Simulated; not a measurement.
**W: a two-dimensional strain map**

Aim: for W, map the energy over biaxial and axial strain.

The COD cell was measured well above room temperature, so it is larger than a cold one.

Program: an electronic-structure code. Level of theory: DFT PBE, scalar-relativistic, plane waves, PAW. These are calculated values, not measurements.

## 1. The starting structure

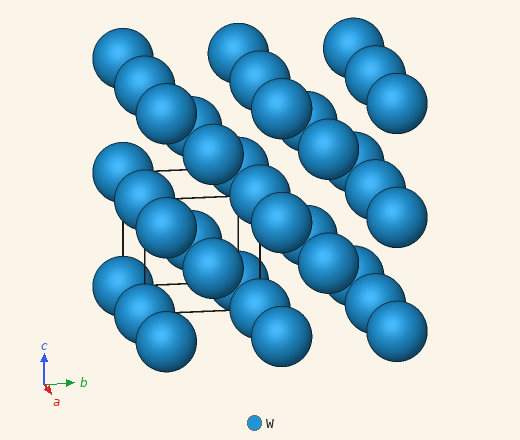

Start, viewed slightly off an axis; tungsten blue. 2×2×2 cells are drawn. Atoms on the faces are drawn again on the opposite ones. The cell drawn here is the conventional one.

Coordinates:

```xyz
1
Lattice="-1.5973 1.5973 1.5973 1.5973 -1.5973 1.5973 1.5973 1.5973 -1.5973" Properties=species:S:1:pos:R:3 pbc="T T T"
W     0.0000    0.0000    0.0000
```

The cell is taken as given, not relaxed at this level.

## 2. Zero of energy

The reference gives a free energy of -10384.8273 eV, pressure -3.10 GPa, largest force 0.000 eV/Å and gap on the mesh none (metal). It was computed beforehand with the settings of the runs below.

## 3. Next: a two-dimensional strain map

The cell is strained by p along both x and y and by q along z, with fractional coordinates fixed.

## 4. Point p = -0.030, q = -0.030

input.yaml

```yaml
crystal:
  lattice:
    - [-1.549381, 1.549381, 1.549381]
    - [1.549381, -1.549381, 1.549381]
    - [1.549381, 1.549381, -1.549381]
  atoms:
    - { symbol: W, position: [0.0, 0.0, 0.0] }
basis:
  ecutwfc: 420
kpoints:
  mp_grid: { grid: [20, 20, 20] }
hamiltonian:
  xc: pbe
scf:
  occupations: { method: gaussian, width: 0.15 }
output:
  forces: true
  stress: true
  eigenvalues: true
  write_density: true
  write_potential: true
  elf: true
  volumetric_format: npy
```

Launch:

```bash
$ dft run input.yaml --threads 1 --pin off --max-ram 2560MiB --backend cpu --events-out ev --progress --plain --runs-dir out
```

Output, shortened:

```text
Warning: RAYON_NUM_THREADS=1 ignored (pool sized by the plan → 1); use --threads N
[...]
Pseudopotentials: kind: paw
Pseudopotential: W, paw, valence charge 14, recommended cutoff 420 eV (normal), W.paw
Functional definition: PBE
[...]
Crystal: 1 atoms, lattice volume = 14.878 Å³
Basis set: ecut = 420 eV, 321 PW (Γ), exchange–correlation on 36×36×36 points (8 copies of the dense FFT grid, shifted against one another)
Bands: 11, of which v1, the nominal top of the filled ones, is band 7 counted from 1 (6 counted from 0)
Symmetry: 48 space group operations
Space group: Im-3m (ITA 229), of the structure as read, at distance tolerance 2.5e-5 Å
k-points: 256 of 8000
[...]
SCF iter   6: F=-10384.722251 eV  HF=-10384.722251 eV  |F-HF|=4.45e-8  |Δ(HF+E_count)|=   1.60e-7  Δρ=2.07e-5  dr2=5.39e-8  ethr=7.14e-10  ⟨swp⟩=9.0  Hψ=18051  notcnv=0
[...]
SCF converged after 6 iterations
Free energy (F): -10384.722251 eV
[...]
E sigma→0 (E₀):  -10384.720303 eV
Entropy (-TS):   -0.003896 eV (-3.896 meV/atom)
Fermi energy:    24.349563 eV
[...]
--- Forces (eV/Å), atoms counted from 1 ---
  atom   1  W      0.00000000    -0.00000000     0.00000000
[...]
--- Stress (GPa, compression-positive) ---
       29.160632      -0.000000       0.000000
        0.000000      29.160632       0.000000
        0.000000       0.000000      29.160632
  P = ⅓ Tr σ = 29.1606 GPa (291.606 kbar)
--- Band table (eV; the first three rows and the last of 256) ---
  k-point 0: bands = ["-49.7514", "-13.2420", "-13.2420", "-13.2420", "14.3149", "22.9316", "22.9316", "22.9316", "26.6843", "26.6843", "38.9446"]
[...]
```

Run time: 3.8 s. Hardware: 1 thread of Arm Neoverse V1, shared host; peak memory 0.31 GiB.

The maps below are laid out on this run's own conventional cell (a, b, c = 3.099, 3.099, 3.099 Å).

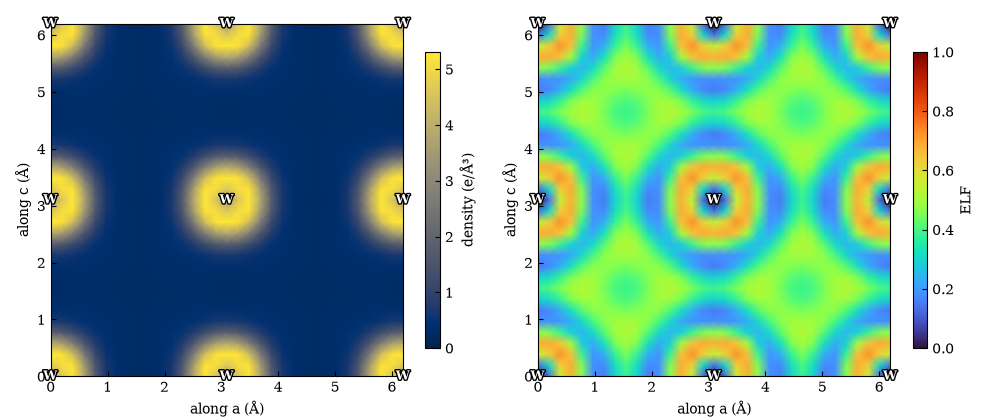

Density (left) and ELF (right) in a lattice plane of the grid's cell (edges 3.10 and 3.10 Å, at 0.000 of the third edge), which holds W. Only atoms in the plane are labelled. Both are smooth fields of the valence electrons: close to the nuclei they are not physical.

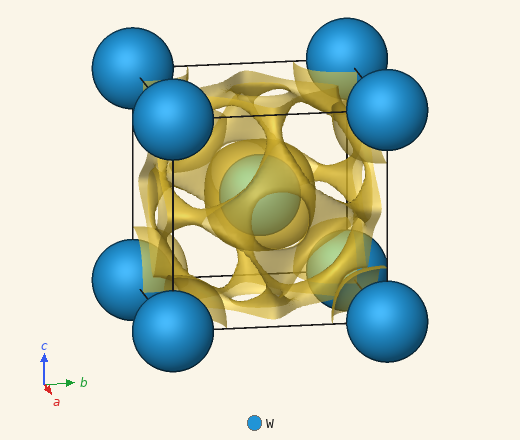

Surface of ELF = 0.46, drawn in one cell.

Maxima of ELF outside the ion cores: 0.52 between the atoms, 1.7 Å from W.

## 5. p = -0.030, q = 0.000

input.yaml, as its differences from that of step 4:

```diff
@@ -2,5 +2,5 @@
   lattice:
-    - [-1.549381, 1.549381, 1.549381]
-    - [1.549381, -1.549381, 1.549381]
-    - [1.549381, 1.549381, -1.549381]
+    - [-1.549381, 1.549381, 1.5973]
+    - [1.549381, -1.549381, 1.5973]
+    - [1.549381, 1.549381, -1.5973]
   atoms:
```

Launch:

```bash
$ dft run input.yaml --threads 1 --pin off --max-ram 2560MiB --backend cpu --events-out ev --progress --plain --runs-dir out
```

Output, shortened:

```text
[...]
SCF converged after 6 iterations
Free energy (F): -10384.777238 eV
[...]
E sigma→0 (E₀):  -10384.775114 eV
Entropy (-TS):   -0.004248 eV (-4.248 meV/atom)
Fermi energy:    23.516945 eV
[...]
--- Forces (eV/Å), atoms counted from 1 ---
  atom   1  W     -0.00000000     0.00000000     0.00000000
[...]
--- Stress (GPa, compression-positive) ---
       20.919651       0.000000       0.000000
        0.000000      20.919651       0.000000
        0.000000       0.000000       9.832305
  P = ⅓ Tr σ = 17.2239 GPa (172.239 kbar)
--- Band table (eV; the first three rows and the last of 641) ---
  k-point 0: bands = ["-50.5921", "-14.1461", "-14.1346", "-14.1346", "13.6669", "22.0514", "22.0514", "22.4638", "25.5111", "26.0727", "37.6816"]
[...]
```

Wall time 8.6 s (1 thread of Arm Neoverse V1, shared host); peak memory 0.38 GiB.

The maps below are laid out on this run's own conventional cell (a, b, c = 3.099, 3.099, 3.195 Å).

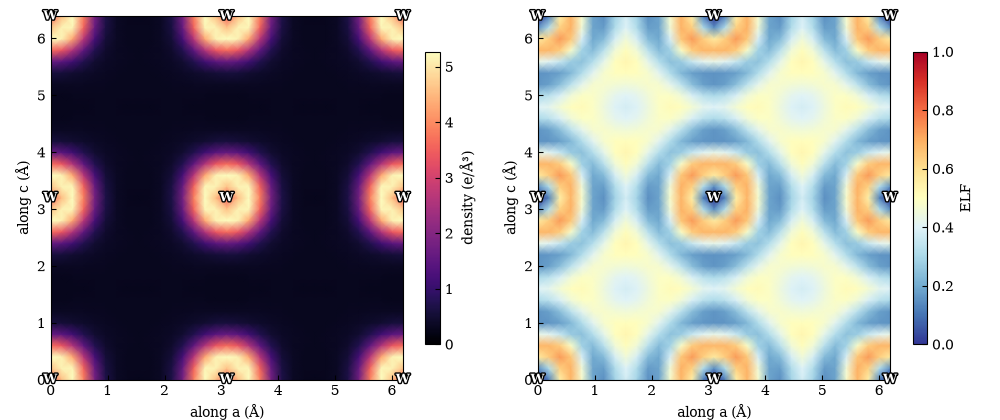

Density (left) and ELF (right) in a lattice plane of the grid's cell (edges 3.10 and 3.19 Å, at 0.000 of the third edge), which holds W. Only atoms in the plane are labelled. Both are smooth fields of the valence electrons: close to the nuclei they are not physical.

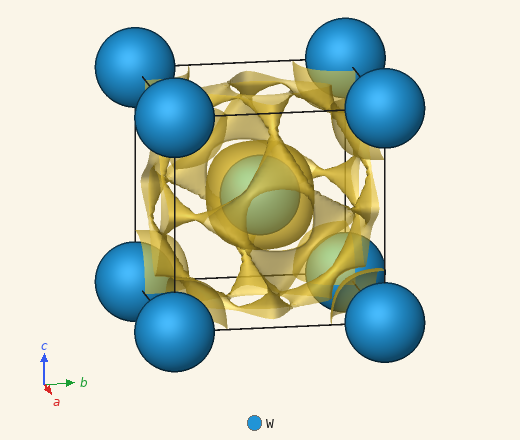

Surface of ELF = 0.47, drawn in one cell.

The highest ELF values outside the cores: 0.53 between the atoms, 1.7 Å from W.

## 6. Point p = -0.030, q = 0.030

input.yaml

```yaml
crystal:
  lattice:
    - [-1.549381, 1.549381, 1.645219]
    - [1.549381, -1.549381, 1.645219]
    - [1.549381, 1.549381, -1.645219]
  atoms:
    - { symbol: W, position: [0.0, 0.0, 0.0] }
basis:
  ecutwfc: 420
kpoints:
  mp_grid: { grid: [20, 20, 20] }
hamiltonian:
  xc: pbe
scf:
  occupations: { method: gaussian, width: 0.15 }
output:
  forces: true
  stress: true
  eigenvalues: true
```

Launch:

```bash
$ dft run input.yaml --threads 1 --pin off --max-ram 2560MiB --backend cpu --events-out ev --progress --plain --runs-dir out
```

Output, shortened:

```text
Warning: RAYON_NUM_THREADS=1 ignored (pool sized by the plan → 1); use --threads N
[...]
[... 3 set-up lines as earlier in the session ...]
[...]
Crystal: 1 atoms, lattice volume = 15.798 Å³
Basis set: ecut = 420 eV, 321 PW (Γ), exchange–correlation on 40×40×40 points (8 copies of the dense FFT grid, shifted against one another)
[...]
Fermi energy:    22.735718 eV
[...]
--- Forces (eV/Å), atoms counted from 1 ---
  atom   1  W      0.00000000     0.00000000    -0.00000000
[...]
--- Stress (GPa, compression-positive) ---
       13.445124       0.000000       0.000000
        0.000000      13.445124       0.000000
        0.000000       0.000000      -5.400605
  P = ⅓ Tr σ = 7.1632 GPa (71.632 kbar)
--- Band table (eV; the first three rows and the last of 641) ---
  k-point 0: bands = ["-51.3883", "-14.9950", "-14.9779", "-14.9779", "13.0610", "21.2499", "21.2499", "22.0145", "24.4100", "25.4383", "36.5255"]
[...]
```

Run time: 6.8 s. Hardware: 1 thread of Arm Neoverse V1, shared host; peak memory 0.38 GiB.

## 7. p = 0.000, q = -0.030

input.yaml, as its differences from that of step 6:

```diff
@@ -2,5 +2,5 @@
   lattice:
-    - [-1.549381, 1.549381, 1.645219]
-    - [1.549381, -1.549381, 1.645219]
-    - [1.549381, 1.549381, -1.645219]
+    - [-1.5973, 1.5973, 1.549381]
+    - [1.5973, -1.5973, 1.549381]
+    - [1.5973, 1.5973, -1.549381]
   atoms:
```

Launch:

```bash
$ dft run input.yaml --threads 1 --pin off --max-ram 2560MiB --backend cpu --events-out ev --progress --plain --runs-dir out
```

Output, shortened:

```text
Warning: RAYON_NUM_THREADS=1 ignored (pool sized by the plan → 1); use --threads N
[...]
[... 3 set-up lines as earlier in the session ...]
[...]
Crystal: 1 atoms, lattice volume = 15.812 Å³
Basis set: ecut = 420 eV, 321 PW (Γ), exchange–correlation on 40×40×40 points (8 copies of the dense FFT grid, shifted against one another)
[...]
Fermi energy:    22.722151 eV
[...]
--- Forces (eV/Å), atoms counted from 1 ---
  atom   1  W     -0.00000000    -0.00000000     0.00000000
[...]
--- Stress (GPa, compression-positive) ---
        2.863609       0.000000       0.000000
        0.000000       2.863609       0.000000
        0.000000      -0.000000      13.900862
  P = ⅓ Tr σ = 6.5427 GPa (65.427 kbar)
--- Band table (eV; the first three rows and the last of 641) ---
  k-point 0: bands = ["-51.4195", "-15.0208", "-15.0208", "-15.0039", "13.0428", "21.1754", "21.5895", "21.5895", "24.6514", "25.2101", "37.0163"]
[...]
```

It took 6.3 s on 1 thread of Arm Neoverse V1, shared host; peak memory 0.38 GiB.

## 8. p = 0.000, q = 0.030

input.yaml, as its differences from that of step 7:

```diff
@@ -2,5 +2,5 @@
   lattice:
-    - [-1.5973, 1.5973, 1.549381]
-    - [1.5973, -1.5973, 1.549381]
-    - [1.5973, 1.5973, -1.549381]
+    - [-1.5973, 1.5973, 1.645219]
+    - [1.5973, -1.5973, 1.645219]
+    - [1.5973, 1.5973, -1.645219]
   atoms:
```

Launch:

```bash
$ dft run input.yaml --threads 1 --pin off --max-ram 2560MiB --backend cpu --events-out ev --progress --plain --runs-dir out
```

Output, shortened:

```text
[...]
SCF converged after 6 iterations
Free energy (F): -10384.795969 eV
[...]
E sigma→0 (E₀):  -10384.793763 eV
Entropy (-TS):   -0.004412 eV (-4.412 meV/atom)
Fermi energy:    21.214844 eV
[...]
--- Forces (eV/Å), atoms counted from 1 ---
  atom   1  W      0.00000000     0.00000000     0.00000000
[...]
--- Stress (GPa, compression-positive) ---
       -8.113327       0.000000       0.000000
        0.000000      -8.113327      -0.000000
        0.000000      -0.000000     -16.847385
  P = ⅓ Tr σ = -11.0247 GPa (-110.247 kbar)
--- Band table (eV; the first three rows and the last of 641) ---
  k-point 0: bands = ["-52.9977", "-16.6837", "-16.6719", "-16.6719", "11.8789", "19.9304", "19.9304", "20.2872", "23.0562", "23.5290", "35.2131"]
[...]
```

Run time: 6.5 s. Hardware: 1 thread of Arm Neoverse V1, shared host; peak memory 0.38 GiB.

## 9. p = 0.030, q = -0.030

input.yaml, as its differences from that of step 8:

```diff
@@ -2,5 +2,5 @@
   lattice:
-    - [-1.5973, 1.5973, 1.645219]
-    - [1.5973, -1.5973, 1.645219]
-    - [1.5973, 1.5973, -1.645219]
+    - [-1.645219, 1.645219, 1.549381]
+    - [1.645219, -1.645219, 1.549381]
+    - [1.645219, 1.645219, -1.549381]
   atoms:
```

Launch:

```bash
$ dft run input.yaml --threads 1 --pin off --max-ram 2560MiB --backend cpu --events-out ev --progress --plain --runs-dir out
```

Output, shortened:

```text
Warning: RAYON_NUM_THREADS=1 ignored (pool sized by the plan → 1); use --threads N
[...]
[... 3 set-up lines as earlier in the session ...]
[...]
Crystal: 1 atoms, lattice volume = 16.775 Å³
Basis set: ecut = 420 eV, 337 PW (Γ), exchange–correlation on 40×40×40 points (8 copies of the dense FFT grid, shifted against one another)
[...]
Fermi energy:    21.219466 eV
[...]
--- Forces (eV/Å), atoms counted from 1 ---
  atom   1  W      0.00000000     0.00000000     0.00000000
[...]
--- Stress (GPa, compression-positive) ---
      -16.322618       0.000000       0.000000
        0.000000     -16.322618       0.000000
        0.000000       0.000000       1.771888
  P = ⅓ Tr σ = -10.2911 GPa (-102.911 kbar)
--- Band table (eV; the first three rows and the last of 641) ---
  k-point 0: bands = ["-52.9727", "-16.6616", "-16.6616", "-16.6265", "11.8960", "19.5838", "20.3545", "20.3545", "22.7764", "23.7969", "35.2438"]
[...]
```

Run time: 6.6 s. Hardware: 1 thread of Arm Neoverse V1, shared host; peak memory 0.38 GiB.

## 10. p = 0.030, q = 0.000

input.yaml, as its differences from that of step 9:

```diff
@@ -2,5 +2,5 @@
   lattice:
-    - [-1.645219, 1.645219, 1.549381]
-    - [1.645219, -1.645219, 1.549381]
-    - [1.645219, 1.645219, -1.549381]
+    - [-1.645219, 1.645219, 1.5973]
+    - [1.645219, -1.645219, 1.5973]
+    - [1.645219, 1.645219, -1.5973]
   atoms:
```

Launch:

```bash
$ dft run input.yaml --threads 1 --pin off --max-ram 2560MiB --backend cpu --events-out ev --progress --plain --runs-dir out
```

Output, shortened:

```text
[...]
SCF converged after 6 iterations
Free energy (F): -10384.749692 eV
[...]
E sigma→0 (E₀):  -10384.747530 eV
Entropy (-TS):   -0.004324 eV (-4.324 meV/atom)
Fermi energy:    20.501836 eV
[...]
--- Forces (eV/Å), atoms counted from 1 ---
  atom   1  W     -0.00000000    -0.00000000     0.00000000
[...]
--- Stress (GPa, compression-positive) ---
      -20.874820      -0.000000       0.000000
       -0.000000     -20.874820      -0.000000
        0.000000       0.000000     -12.511881
  P = ⅓ Tr σ = -18.0872 GPa (-180.872 kbar)
--- Band table (eV; the first three rows and the last of 641) ---
  k-point 0: bands = ["-53.7506", "-17.4681", "-17.4681", "-17.4527", "11.3361", "19.1441", "19.5021", "19.5021", "22.2780", "22.7496", "34.6061"]
[...]
```

Run time: 6.8 s. Hardware: 1 thread of Arm Neoverse V1, shared host; peak memory 0.39 GiB.

[end of part 1 of 3]
